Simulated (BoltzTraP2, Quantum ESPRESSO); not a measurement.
# InP: band edges, effective masses and transport, part 3 of 4

How do electrons and holes move in InP? Find the band edges, their curvature and the transport coefficients against doping.

Quantum ESPRESSO 7.5; DFT PBEsol, scalar-relativistic, plane waves, PseudoDojo norm-conserving pseudopotentials.

So far, gap on the ground-state mesh (eV): step 2 (a first look on a coarse mesh) 0.611; step 3 (ground state) 0.613.

The database entry behind the starting cell differs from later determinations by our own check (0.1 to 0.3 % short, probably kX units), so it need not match the best structure at ambient conditions.

**4. Bands over the whole zone**

A mesh of 20×20×20 points at fixed density shows where the extrema lie and feeds the interpolation.

nscf.in

```
&CONTROL
  verbosity = 'high'
  calculation = 'nscf'
  prefix      = 'x'
  outdir      = './tmp'
  pseudo_dir  = './pseudo'
/
&SYSTEM
  nbnd = 17
  ibrav       = 0
  nat         = 2
  ntyp        = 2
  ecutwfc     = 70.0
  occupations = 'fixed'
/
&ELECTRONS
  diago_full_acc = .true.
  diago_thr_init = 1.0d-9
  conv_thr         = 1.0d-12
  mixing_beta      = 0.7
  electron_maxstep = 100
/
ATOMIC_SPECIES
 In    114.8180  In.upf
 P      30.9738  P.upf
CELL_PARAMETERS angstrom
     0.000000000    2.930500000    2.930500000
     2.930500000    0.000000000    2.930500000
     2.930500000    2.930500000    0.000000000
ATOMIC_POSITIONS crystal
 In     0.000000000   0.000000000   0.000000000
 P      0.750000000   0.750000000   0.750000000
K_POINTS automatic
 20 20 20 0 0 0
```

Command:

```
$ OMP_NUM_THREADS=1 mpirun -n 8 pw.x -nk 8 -in nscf.in > nscf.out
```

The log of the run:

```text
[banner, memory and clock lines left out]
Program PWSCF v.7.5

     Atomic positions and unit cell read from directory:
     ./tmp/x.save/

     Message from routine setup:
     using ibrav=0 with symmetry is DISCOURAGED, use correct ibrav instead

     G-vector sticks info

     bravais-lattice index     =            0
     lattice parameter (alat)  =       7.8317  a.u.
     unit-cell volume          =     339.6658 (a.u.)^3
     number of atoms/cell      =            2
     number of atomic types    =            2
     number of electrons       =        18.00
     number of Kohn-Sham states=           17
     kinetic-energy cutoff     =      70.0000  Ry
     charge density cutoff     =     280.0000  Ry
     Exchange-correlation= PBESOL
                           (   1   4  10   8   0   0   0)

     celldm(1)=   7.831692  celldm(2)=   0.000000  celldm(3)=   0.000000
     celldm(4)=   0.000000  celldm(5)=   0.000000  celldm(6)=   0.000000

     crystal axes: (cart. coord. in units of alat)
               a(1) = (   0.000000   0.707107   0.707107 )
               a(2) = (   0.707107   0.000000   0.707107 )
               a(3) = (   0.707107   0.707107   0.000000 )

     reciprocal axes: (cart. coord. in units 2 pi/alat)
               b(1) = ( -0.707107  0.707107  0.707107 )
               b(2) = (  0.707107 -0.707107  0.707107 )
               b(3) = (  0.707107  0.707107 -0.707107 )

     PseudoPot. # 1 for In read from file:
     ./pseudo/In.upf
     Pseudo is Norm-conserving + core correction, Zval = 13.0
     Using radial grid of 1940 points,  6 beta functions with:
                l(1) =   0
                l(2) =   0
                l(3) =   1
                l(4) =   1
                l(5) =   2
                l(6) =   2

     PseudoPot. # 2 for P  read from file:
     ./pseudo/P.upf
     Pseudo is Norm-conserving + core correction, Zval =  5.0
     Using radial grid of 1298 points,  6 beta functions with:
                l(1) =   0
                l(2) =   0
                l(3) =   1
                l(4) =   1
                l(5) =   2
                l(6) =   2

     atomic species   valence    mass     pseudopotential
     In               13.00   114.81800     In( 1.00)
     P                 5.00    30.97380     P ( 1.00)

     24 Sym. Ops. (no inversion) found

   Cartesian axes

     site n.     atom                  positions (alat units)
         1        In     tau(   1) = (   0.0000000   0.0000000   0.0000000  )
         2        P      tau(   2) = (   1.0606602   1.0606602   1.0606602  )

   Crystallographic axes

     site n.     atom                  positions (cryst. coord.)
         1        In     tau(   1) = (  0.0000000  0.0000000  0.0000000  )
         2        P      tau(   2) = (  0.7500000  0.7500000  0.7500000  )

     number of k points=   256
                       cart. coord. in units 2pi/alat
        k(    1) = (   0.0000000   0.0000000   0.0000000), wk =   0.0002500
        k(    2) = (   0.0353553   0.0353553  -0.0353553), wk =   0.0020000
        k(    3) = (   0.0707107   0.0707107  -0.0707107), wk =   0.0020000
        k(    4) = (   0.1060660   0.1060660  -0.1060660), wk =   0.0020000
        k(    5) = (   0.1414214   0.1414214  -0.1414214), wk =   0.0020000
        k(    6) = (   0.1767767   0.1767767  -0.1767767), wk =   0.0020000
        [...]

                       cryst. coord.
        k(    1) = (   0.0000000   0.0000000   0.0000000), wk =   0.0002500
        k(    2) = (  -0.0000000  -0.0000000   0.0500000), wk =   0.0020000
        k(    3) = (  -0.0000000  -0.0000000   0.1000000), wk =   0.0020000
        k(    4) = (   0.0000000   0.0000000   0.1500000), wk =   0.0020000
        k(    5) = (  -0.0000000  -0.0000000   0.2000000), wk =   0.0020000
        k(    6) = (   0.0000000   0.0000000   0.2500000), wk =   0.0020000
        [...]

     Dense  grid:    26813 G-vectors     FFT dimensions: (  45,  45,  45)

     Dynamical RAM for                 wfc:       0.87 MB

     Dynamical RAM for     wfc (w. buffer):       0.87 MB

     Dynamical RAM for           str. fact:       0.82 MB

     Dynamical RAM for           local pot:       0.00 MB

     Dynamical RAM for          nlocal pot:       1.85 MB

     Dynamical RAM for                qrad:       2.69 MB

     Dynamical RAM for          rho,v,vnew:       3.31 MB

     Dynamical RAM for           G-vectors:       1.74 MB

     Dynamical RAM for          h,s,v(r/c):       0.05 MB

     Dynamical RAM for          <psi|beta>:       0.01 MB

     Dynamical RAM for                 psi:       1.74 MB

     Dynamical RAM for                hpsi:       1.74 MB

     Dynamical RAM for      wfcinit/wfcrot:       1.75 MB

     The potential is recalculated from file :
     ./tmp/x.save/charge-density

     Starting wfcs are   13 randomized atomic wfcs +    4 random wfcs

     Band Structure Calculation
     Davidson diagonalization with overlap

     Computing kpt #:     1  of    32 on this pool

     Computing kpt #:     2  of    32 on this pool

     Computing kpt #:     3  of    32 on this pool

     Computing kpt #:     4  of    32 on this pool

     Computing kpt #:     5  of    32 on this pool

     Computing kpt #:     6  of    32 on this pool

     Computing kpt #:     7  of    32 on this pool

     Computing kpt #:     8  of    32 on this pool

     Computing kpt #:     9  of    32 on this pool

     Computing kpt #:    10  of    32 on this pool

     Computing kpt #:    11  of    32 on this pool

     Computing kpt #:    12  of    32 on this pool

     Computing kpt #:    13  of    32 on this pool

     Computing kpt #:    14  of    32 on this pool

     Computing kpt #:    15  of    32 on this pool

     Computing kpt #:    16  of    32 on this pool

[...]
Computing kpt #:    25  of    32 on this pool

     Computing kpt #:    26  of    32 on this pool

     Computing kpt #:    27  of    32 on this pool

     Computing kpt #:    28  of    32 on this pool

     Computing kpt #:    29  of    32 on this pool

     Computing kpt #:    30  of    32 on this pool

     Computing kpt #:    31  of    32 on this pool

     Computing kpt #:    32  of    32 on this pool

     ethr =  1.00E-09,  avg # of iterations = 40.2

     End of band structure calculation

          k = 0.0000 0.0000 0.0000 (  3383 PWs)   bands (ev):

    -7.1708  -7.1708  -7.1708  -7.0181  -7.0181  -4.5056   7.0408   7.0408
     7.0408   7.6542  11.0564  11.0564  11.0564  15.4040  16.4229  16.4229
    18.1266

          k = 0.0354 0.0354-0.0354 (  3380 PWs)   bands (ev):

    -7.1740  -7.1696  -7.1696  -7.0181  -7.0181  -4.4765   6.5735   7.0073
     7.0073   8.0311  11.0583  11.1072  11.1072  15.5677  16.2504  16.2504
    17.9663

          k = 0.0707 0.0707-0.0707 (  3374 PWs)   bands (ev):

    -7.1832  -7.1659  -7.1659  -7.0181  -7.0181  -4.3902   5.8471   6.9144
     6.9144   8.4683  11.1178  11.2458  11.2458  15.9240  15.9240  15.9827
    17.6682

          k = 0.1061 0.1061-0.1061 (  3371 PWs)   bands (ev):

    -7.1972  -7.1604  -7.1604  -7.0179  -7.0179  -4.2492   5.0770   6.7810
     6.7810   8.7227  11.3364  11.4347  11.4347  15.6440  15.6440  16.3349
    17.6455

     [... levels at further points cut ...]
          k =-0.7071 0.3536 0.0000 (  3380 PWs)   bands (ev):

    -7.3217  -7.1108  -7.0745  -7.0391  -7.0031  -2.0202   1.3805   4.0395
     4.0780  11.2408  11.3821  12.5188  13.1214  17.1302  18.2588  18.9890
    19.0781

     highest occupied, lowest unoccupied level (ev):     7.0408    7.6542

     XML data file, pseudopotentials, collected wavefunctions
```

It took 25 s on 8 MPI ranks of Arm Neoverse V2, shared host; peak memory 0.08 GiB; 3.3 min of CPU time.

This step gave:

| Quantity | Value |
| --- | --- |
| gap on the band mesh | 0.6134 eV |

**5. Effective masses**

Central differences along 13 directions give the curvature at each extremum. Two step lengths are used, which the caption names.

bands.in, as its differences from nscf.in of step 4:

```diff
@@ -2,3 +2,3 @@
   verbosity = 'high'
-  calculation = 'nscf'
+  calculation = 'bands'
   prefix      = 'x'
@@ -32,3 +32,12 @@
  P      0.750000000   0.750000000   0.750000000
-K_POINTS automatic
- 20 20 20 0 0 0
+K_POINTS crystal
+ 159
+   0.000000000  0.000000000  0.000000000 1
+   0.000000000  0.003731228  0.003731228 1
+   0.003731228  0.000000000  0.003731228 1
+   0.003731228  0.003731228  0.000000000 1
+   0.002638377  0.002638377  0.005276754 1
+  -0.002638377  0.002638377  0.000000000 1
+   0.002638377  0.005276754  0.002638377 1
+  -0.002638377  0.000000000  0.002638377 1
+      [... 151 more points cut here ...]
```

Command:

```
$ OMP_NUM_THREADS=1 mpirun -n 8 pw.x -nk 8 -in bands.in > bands.out
```

The log of the run:

```text
[banner, memory and clock lines left out]
Program PWSCF v.7.5

     Atomic positions and unit cell read from directory:
     ./tmp/x.save/

     Message from routine setup:
     using ibrav=0 with symmetry is DISCOURAGED, use correct ibrav instead

     G-vector sticks info

     bravais-lattice index     =            0
     lattice parameter (alat)  =       7.8317  a.u.
     unit-cell volume          =     339.6658 (a.u.)^3
     number of atoms/cell      =            2
     number of atomic types    =            2
     number of electrons       =        18.00
     number of Kohn-Sham states=           17
     kinetic-energy cutoff     =      70.0000  Ry
     charge density cutoff     =     280.0000  Ry
     Exchange-correlation= PBESOL
                           (   1   4  10   8   0   0   0)

     celldm(1)=   7.831692  celldm(2)=   0.000000  celldm(3)=   0.000000
     celldm(4)=   0.000000  celldm(5)=   0.000000  celldm(6)=   0.000000

     crystal axes: (cart. coord. in units of alat)
               a(1) = (   0.000000   0.707107   0.707107 )
               a(2) = (   0.707107   0.000000   0.707107 )
               a(3) = (   0.707107   0.707107   0.000000 )

     reciprocal axes: (cart. coord. in units 2 pi/alat)
               b(1) = ( -0.707107  0.707107  0.707107 )
               b(2) = (  0.707107 -0.707107  0.707107 )
               b(3) = (  0.707107  0.707107 -0.707107 )

     PseudoPot. # 1 for In read from file:
     ./pseudo/In.upf
     Pseudo is Norm-conserving + core correction, Zval = 13.0
     Using radial grid of 1940 points,  6 beta functions with:
                l(1) =   0
                l(2) =   0
                l(3) =   1
                l(4) =   1
                l(5) =   2
                l(6) =   2

     PseudoPot. # 2 for P  read from file:
     ./pseudo/P.upf
     Pseudo is Norm-conserving + core correction, Zval =  5.0
     Using radial grid of 1298 points,  6 beta functions with:
                l(1) =   0
                l(2) =   0
                l(3) =   1
                l(4) =   1
                l(5) =   2
                l(6) =   2

     atomic species   valence    mass     pseudopotential
     In               13.00   114.81800     In( 1.00)
     P                 5.00    30.97380     P ( 1.00)

     24 Sym. Ops. (no inversion) found

   Cartesian axes

     site n.     atom                  positions (alat units)
         1        In     tau(   1) = (   0.0000000   0.0000000   0.0000000  )
         2        P      tau(   2) = (   1.0606602   1.0606602   1.0606602  )

   Crystallographic axes

     site n.     atom                  positions (cryst. coord.)
         1        In     tau(   1) = (  0.0000000  0.0000000  0.0000000  )
         2        P      tau(   2) = (  0.7500000  0.7500000  0.7500000  )

     number of k points=   159
                       cart. coord. in units 2pi/alat
        k(    1) = (   0.0000000   0.0000000   0.0000000), wk =   0.0125786
        k(    2) = (   0.0052768  -0.0000000   0.0000000), wk =   0.0125786
        k(    3) = (  -0.0000000   0.0052768   0.0000000), wk =   0.0125786
        k(    4) = (   0.0000000  -0.0000000   0.0052768), wk =   0.0125786
        k(    5) = (   0.0037312   0.0037312   0.0000000), wk =   0.0125786
        k(    6) = (   0.0037312  -0.0037312   0.0000000), wk =   0.0125786
        [...]

                       cryst. coord.
        k(    1) = (   0.0000000   0.0000000   0.0000000), wk =   0.0125786
        k(    2) = (  -0.0000000   0.0037312   0.0037312), wk =   0.0125786
        k(    3) = (   0.0037312  -0.0000000   0.0037312), wk =   0.0125786
        k(    4) = (   0.0037312   0.0037312  -0.0000000), wk =   0.0125786
        k(    5) = (   0.0026384   0.0026384   0.0052768), wk =   0.0125786
        k(    6) = (  -0.0026384   0.0026384  -0.0000000), wk =   0.0125786
        [...]

     Dense  grid:    26813 G-vectors     FFT dimensions: (  45,  45,  45)

     Dynamical RAM for                 wfc:       0.87 MB

     Dynamical RAM for     wfc (w. buffer):       0.87 MB

     Dynamical RAM for           str. fact:       0.82 MB

     Dynamical RAM for           local pot:       0.00 MB

     Dynamical RAM for          nlocal pot:       1.85 MB

     Dynamical RAM for                qrad:       2.69 MB

     Dynamical RAM for          rho,v,vnew:       3.31 MB

     Dynamical RAM for           G-vectors:       1.74 MB

     Dynamical RAM for          h,s,v(r/c):       0.05 MB

     Dynamical RAM for          <psi|beta>:       0.01 MB

     Dynamical RAM for                 psi:       1.74 MB

     Dynamical RAM for                hpsi:       1.74 MB

     Dynamical RAM for      wfcinit/wfcrot:       1.75 MB

     The potential is recalculated from file :
     ./tmp/x.save/charge-density

     Starting wfcs are   13 randomized atomic wfcs +    4 random wfcs

     Band Structure Calculation
     Davidson diagonalization with overlap

     Computing kpt #:     1  of    20 on this pool

     Computing kpt #:     2  of    20 on this pool

     Computing kpt #:     3  of    20 on this pool

     Computing kpt #:     4  of    20 on this pool

     Computing kpt #:     5  of    20 on this pool

     Computing kpt #:     6  of    20 on this pool

     Computing kpt #:     7  of    20 on this pool

     Computing kpt #:     8  of    20 on this pool

     Computing kpt #:     9  of    20 on this pool

     Computing kpt #:    10  of    20 on this pool

     Computing kpt #:    11  of    20 on this pool

     Computing kpt #:    12  of    20 on this pool

     Computing kpt #:    13  of    20 on this pool

     Computing kpt #:    14  of    20 on this pool

     Computing kpt #:    15  of    20 on this pool

     Computing kpt #:    16  of    20 on this pool

     Computing kpt #:    17  of    20 on this pool

     Computing kpt #:    18  of    20 on this pool

     Computing kpt #:    19  of    20 on this pool

     Computing kpt #:    20  of    20 on this pool

     ethr =  1.00E-09,  avg # of iterations = 64.9

     End of band structure calculation

          k = 0.0000 0.0000 0.0000 (  3383 PWs)   bands (ev):

    -7.1708  -7.1708  -7.1708  -7.0181  -7.0181  -4.5056   7.0408   7.0408
     7.0408   7.6542  11.0564  11.0564  11.0564  15.4040  16.4229  16.4229
    18.1266

          k = 0.0053-0.0000 0.0000 (  3383 PWs)   bands (ev):

    -7.1709  -7.1708  -7.1708  -7.0181  -7.0181  -4.5054   7.0358   7.0403
     7.0403   7.6593  11.0556  11.0572  11.0572  15.4053  16.4197  16.4230
    18.1270

          k =-0.0000 0.0053 0.0000 (  3383 PWs)   bands (ev):

    -7.1709  -7.1708  -7.1708  -7.0181  -7.0181  -4.5054   7.0358   7.0403
     7.0403   7.6593  11.0556  11.0572  11.0572  15.4053  16.4197  16.4230
    18.1270

          k = 0.0000-0.0000 0.0053 (  3383 PWs)   bands (ev):

    -7.1709  -7.1708  -7.1708  -7.0181  -7.0181  -4.5054   7.0358   7.0403
     7.0403   7.6593  11.0556  11.0572  11.0572  15.4053  16.4197  16.4230
    18.1270

     [... levels at further points cut ...]
          k = 0.0114-0.0114-0.0114 (  3383 PWs)   bands (ev):

    -7.1712  -7.1707  -7.1707  -7.0181  -7.0181  -4.5025   6.9678   7.0373
     7.0373   7.7180  11.0561  11.0618  11.0618  15.4216  16.4021  16.4021
    18.1078

     XML data file, pseudopotentials, collected wavefunctions
```

Run time: 21 s. Hardware: 8 MPI ranks; peak memory 0.08 GiB.

Numbers from this step:

- gap: 0.6134 eV
- least direct gap at the extrema: 0.6134 eV

Principal masses from central differences at 0.008 and 0.03 1/Å; none where several bands meet, where no mass tensor could be fitted or where the gap at the point is too small for a parabola; 0.04 and 0.08 1/Å away from Γ, where the plane-wave count jumps with k. Band extrema:

```csv
band,point,k1,k2,k3,valleys in the zone,degeneracy,E - E_VBM (eV),direct gap there (eV),m1 (m_e),m2 (m_e),m3 (m_e),DOS mass of one valley (m_e),conductivity mass (m_e),non-parabolicity (1/eV)
conduction,Γ,0,0,0,1,1,0.6134,0.6134,0.0484,0.0484,0.0484,0.0484,0.0484,1.7
conduction,L,0,0,0.5,4,1,1.399,2.382,0.138,0.138,1.99,0.336,0.2,-
valence,Γ,0,0,0,1,3,0,0.6134,-,-,-,-,-,-
```

Cartesian directions of the cell. Directional masses, by row:

```csv
band,point,branch from the edge,offset from the edge (eV),m along 100 (m_e),m along 010 (m_e),m along 001 (m_e),m along 110 (m_e),m along 101 (m_e),m along 011 (m_e),m along 111 (m_e)
conduction,Γ,1,0,0.0483,0.0483,0.0483,0.0484,0.0484,0.0484,0.0484
conduction,L,1,0,0.199,0.199,0.199,0.362,0.138,0.138,0.154
valence,Γ,1,0,0.425,0.425,0.425,2.58,2.58,2.58,0.96
valence,Γ,2,0,0.425,0.425,0.425,0.424,0.424,0.424,0.96
valence,Γ,3,0,0.0481,0.0481,0.0481,0.044,0.044,0.044,0.0428
```

The band alignment (eV, zero at the valence-band maximum):

```csv
,energy (eV)
conduction Γ,0.61
conduction L,1.40
valence Γ,0.00
valence Γ,0.00
valence Γ,0.00
```

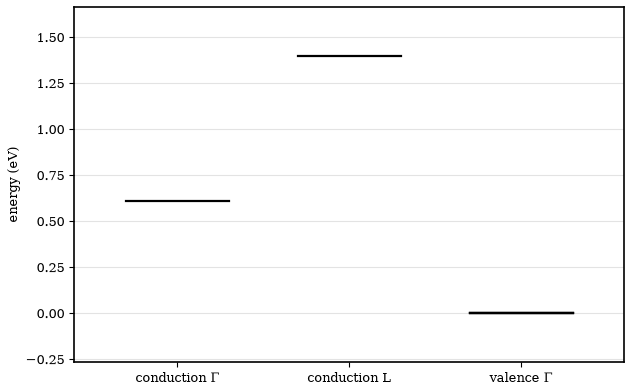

Band alignment.

The refined gap is 0.613 eV, within a few meV of the value on the ground-state mesh. The valence top is threefold here, which spin–orbit coupling would split.

(Continued in part 4 of 4.)

[Launcher and loader lines and one remark on files are left out of these logs.]

[Logs are printed without paths, hosts, clocks, repeated set-up lines and the standing remarks that a program may print on its own settings, such as how far it seeks lower states.]

[Hosts, paths, dates, database ids (printed as entryN), source tags and the programs' standing remarks are cut or masked in the printed files.]
